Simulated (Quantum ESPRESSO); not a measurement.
## Pd (Palladium): vibrational entropy S against temperature, fitted and tested on a withheld row

System: Pd (Palladium), 1 Pd in the cell, space group Fm-3m. Cell as run: a = 2.738, b = 2.738, c = 2.738 Å, angles 60.0, 60.0, 60.0°, 1 atoms. From the study “Pd (Palladium): electron-phonon coupling”.

Method: DFT PBEsol, scalar-relativistic, plane waves, PseudoDojo norm-conserving pseudopotentials (Quantum ESPRESSO 7.5). Settings shared by all rows: cutoff 82 Ry, 16×16×16 k-mesh, Marzari-Vanderbilt occupations, smearing width 0.02 Ry, 4×4×4 q-mesh, acoustic sum rule “crystal”, DOS mesh 20×20×20. These are harmonic frequencies at zero temperature: anharmonic shifts and linewidths and thermal expansion are left out.

Harmonic thermodynamic functions per atom, summed over the density of states scaled to three modes an atom; melting is ignored.

Computed values, one withheld:

```
temperature (K)  vibrational entropy S (J/mol-atom/K)
              0                                  0.00
             50                                  3.28
            100                                 11.87
            200                                 25.86
            300                                 35.27
            400                                 42.20
            500                                     ?
            600                                 52.13
            700                                 55.93
            800                                 59.24
            900                                 62.16
           1000                                 64.78
```

In doubt: a PseudoDojo file used here is known to give poor structures and forces, which bears on pressures, cells, forces and phonons.

Q: Choose a law, fit it, and give the withheld vibrational entropy S (temperature = 500 K).

**Law.** At high temperature the harmonic entropy is S = 3R [ln(T/θ₀) + 1] + b/T², with kθ₀ the geometric mean of ħω, so S − 3R ln T is a straight line in 1/T² (3R = 24.943 J/(mol K), T in K). Only rows from 300 K up are used. In symbols, S − 3R ln T = c0 + c1 (10⁴/T²), with vibrational entropy S in J/mol-atom/K.

**Fit.** Least squares on 7 rows: the means are 0.0371096 for 10⁴/T² and -107.384 for S − 3R ln T; the sums about the means are Sxx = 0.00829651 and Sxy = 0.0431692. So c1 = Sxy/Sxx = 5.2033 and c0 = -107.384 − c1 × 0.0371096 = -107.578.

```
temperature (K)    10⁴/T²  S − 3R ln T  computed     fit  computed − fit
            300   0.11111    -107.0017     35.27  35.272          -0.002
            400    0.0625    -107.2475     42.20  42.195           0.005
            600  0.027778    -107.4312     52.13  52.128           0.002
            700  0.020408    -107.4762     55.93  55.934          -0.004
            800  0.015625    -107.4969     59.24  59.240           0.000
            900  0.012346    -107.5149     62.16  62.161          -0.001
           1000      0.01    -107.5229     64.78  64.777           0.003
```

The intercept is 3R (1 − ln θ₀), so θ₀ = exp(1 − c0/3R) = 203 K, or 141 cm⁻¹.

**Prediction.** At temperature = 500 K, 10⁴/T² = 0.04, the fit gives S − 3R ln T = -107.3699, so the law predicts 47.644 J/mol-atom/K. The computed value is 47.64 J/mol-atom/K, within one unit of its last digit of the prediction. The row lies between fitted rows, so this is an interpolation.

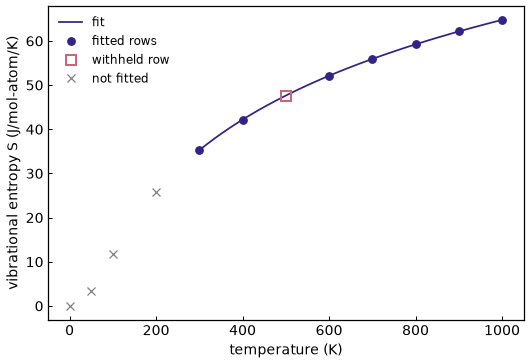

The rows, the fitted law and the withheld row.

Measured cost of this study's runs, whether or not they are used above (PBEsol, Pd, 1 atom, k-mesh 16×16×16, cutoff 82 Ry, q-mesh 4×4×4), on shared hosts:

| program | run | hardware | wall time |
| --- | --- | --- | --- |
| Quantum ESPRESSO's ph.x | phonons by linear response | 4 MPI ranks of Arm Neoverse V1 | 68 min |
| Quantum ESPRESSO's matdyn.x | phonon density of states, Eliashberg function | 1 thread of Arm Neoverse V1 | 38 s |

Each time is that of one step. Some steps read the files of earlier runs, which need not all be listed here.

[Host names and launcher messages were left out of these logs when they were recorded.]

[Logs are printed without paths, hosts, clocks, repeated set-up lines and the standing remarks that a program may print on its own settings, such as how far it seeks lower states.]

[Hosts, paths, dates, database ids (printed as entryN), source tags and the programs' standing remarks are cut or masked in the printed files.]
